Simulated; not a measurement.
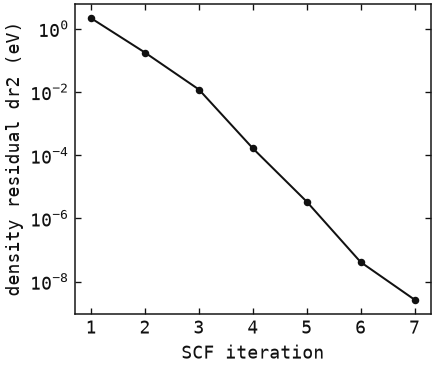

The plot shows the SCF iterations of a calculation: density residual dr2. The starting density is a sum of atomic densities corrected by a trained network.

MoP (2 atoms in the cell), run with an electronic-structure code.

```
crystal:
  lattice:
    - [3.2410431072, 0.0, 0.0]
    - [-1.6205215536, 2.8068256656, 0.0]
    - [0.0, 0.0, 3.1313221286]
  atoms:
    - { symbol: Mo, position: [0.0, 0.0, 0.0] }
    - { symbol: P, position: [0.3333333333, 0.6666666667, 0.5] }
basis:
  ecutwfc: 420
kpoints:
  mp_grid: { grid: [1, 1, 1] }
hamiltonian:
  xc: pbe
scf:
  occupations: { method: gaussian, width: 0.1 }
  max_iter: 60
output:
  forces: true
  eigenvalues: true
  stress: true
```

Command:
```bash
dft run input.yaml --threads 1 --pin off --max-ram 2560MiB --backend cpu --events-out ev --progress --plain --runs-dir out
```

Q: How did this run end?

A: It converged, after 7 iterations. The residual falls at every step.

Q: Read the residual at the first and at the last step drawn.

A: It starts near 2 and ends near 3 × 10⁻⁹ eV.

Q: Is anything amiss with this input?

A: The input holds a fault (one k-point for a small cell). The SCF closed all the same, which doesn't make the results meaningful for the real system.

Timing: the run behind this (2 atoms in its input) took 0.37 s on one thread of Arm Neoverse V2, with a peak memory of 0.24 GiB. The host was shared, and the program was a development build.
